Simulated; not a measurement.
System: Si₃C, space group Pmmn, 8 atoms in the cell.

```cif
data_structure
_symmetry_space_group_name_H-M 'P 1'
_symmetry_Int_Tables_number 1
_cell_length_a 3.4284
_cell_length_b 7.0399
_cell_length_c 4.9709
_cell_angle_alpha 90.000
_cell_angle_beta 90.000
_cell_angle_gamma 90.000
_cell_volume 119.98
loop_
_atom_site_label
_atom_site_type_symbol
_atom_site_fract_x
_atom_site_fract_y
_atom_site_fract_z
_atom_site_occupancy
Si1 Si 0.50000 0.73331 0.15224 1
Si2 Si 0.50000 0.26669 0.15224 1
Si3 Si 0.00000 0.76669 0.84776 1
Si4 Si 0.00000 0.23331 0.84776 1
Si5 Si 0.00000 0.50000 0.55837 1
Si6 Si 0.50000 0.00000 0.44163 1
C1 C 0.50000 0.50000 0.34937 1
C2 C 0.00000 0.00000 0.65063 1
```

Level of theory: DFT PBE, scalar-relativistic, plane waves, PAW, no spin polarisation, 12×6×8 k mesh, Gaussian smearing of 0.1 eV.

Predict the main features of the band structure and density of states. The path is Γ–X–S–Y–Γ–Z–U–R–T–Z|X–U|Y–T|S–R.

A metal: bands cross the Fermi level along this path. The last band that the electron count would fill rises to 0.21 eV above the Fermi level between Y and Γ, leaving holes there, and the next band dips to 0.24 eV below it between Z and U, holding electrons: an overlap of 0.45 eV, small enough to call it a semimetal. At U the nearest levels lie 2.01 eV below and 1.53 eV above the Fermi level. The density of states at the Fermi level is about 0.46 per eV and cell (mean within 0.25 eV), or 0.058 per atom.

The structure is an invented one, so it need not be a known or stable phase. The starting guess was a poor one.

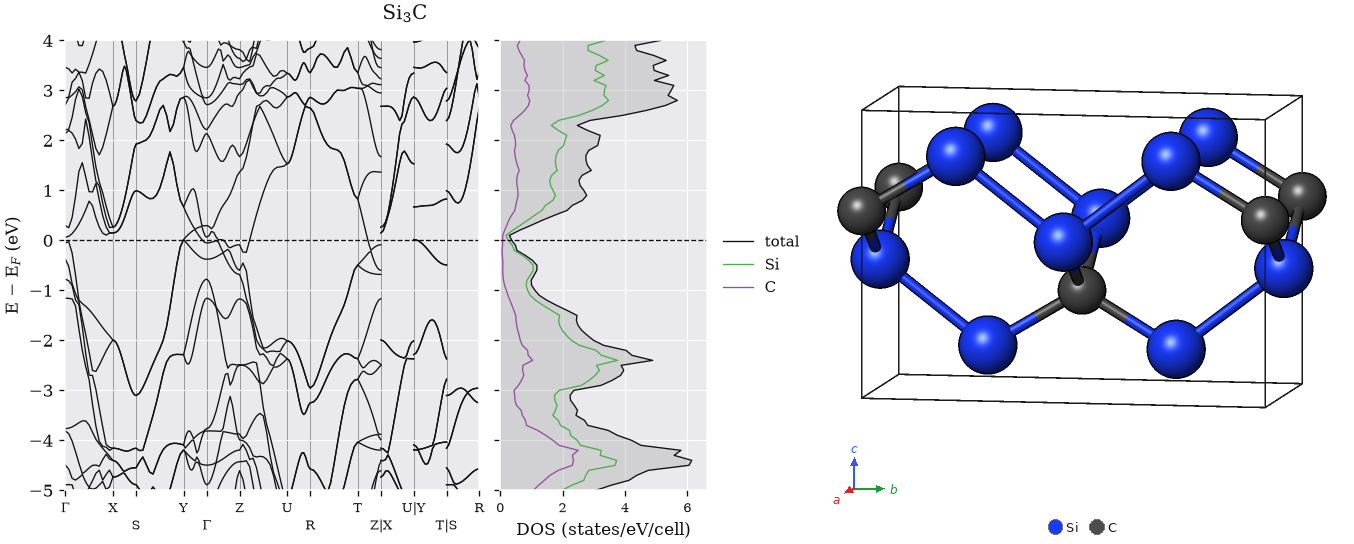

Band structure and density of states, beside the structure. Energies are counted from the Fermi level. The partial curves are projected on Löwdin-orthogonalised atomic shells.

Timing: the PBE single point behind this (8 atoms in its input) needed 3.9 min on one thread of Arm Neoverse V2, with a peak memory of 0.84 GiB. Command: `dft run input.yaml --threads 1 --pin off --max-ram 2560MiB --backend cpu --events-out ev --progress --plain --runs-dir out`. The host was shared, and the program was a development build.
